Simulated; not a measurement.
# The band structure of BaS by LDA and PBEsol

BaS, cubic, space group Fm3̄m (No. 225), a = 6.388 Å. The same cell and path were run with LDA and PBEsol. Each set has its zero at its own valence-band top.

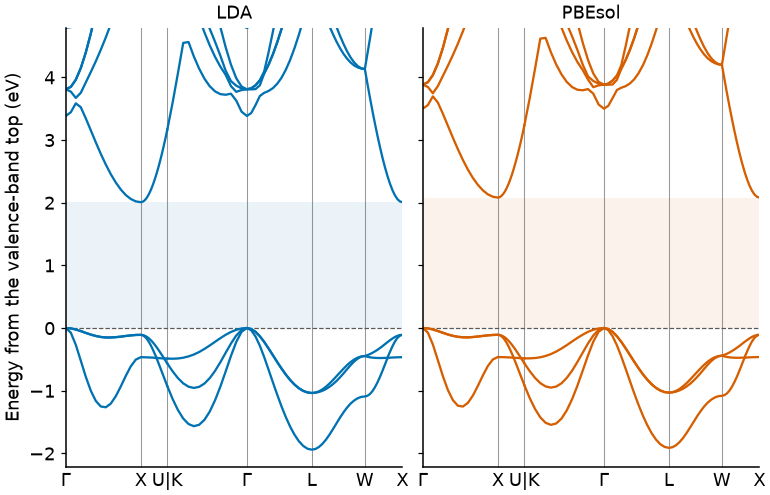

| functional | gap on the path (eV) | smallest vertical gap (eV) | valence top | conduction bottom |
| --- | --- | --- | --- | --- |
| LDA | 2.01 | 2.12 | Γ | X |
| PBEsol | 2.08 | 2.19 | Γ | X |

PBEsol gives the widest gap on this path, 2.08 eV, and LDA the narrowest, 2.01 eV: 0.07 eV apart. Both band edges stay at the same points. Spin–orbit coupling isn't included.

Unless a measurement is named, the values are calculated.

What the underlying runs cost (SCF, bands and DOS, BaS, 2 atoms, k-mesh 8×8×8, cutoff 420 eV, dense mesh 14×14×14), all on 4 threads of Intel Xeon at 2.60GHz (Ice Lake), shared host:

| level | wall time |
| --- | --- |
| PBEsol | 2.1 s |
| LDA | 2.1 s |
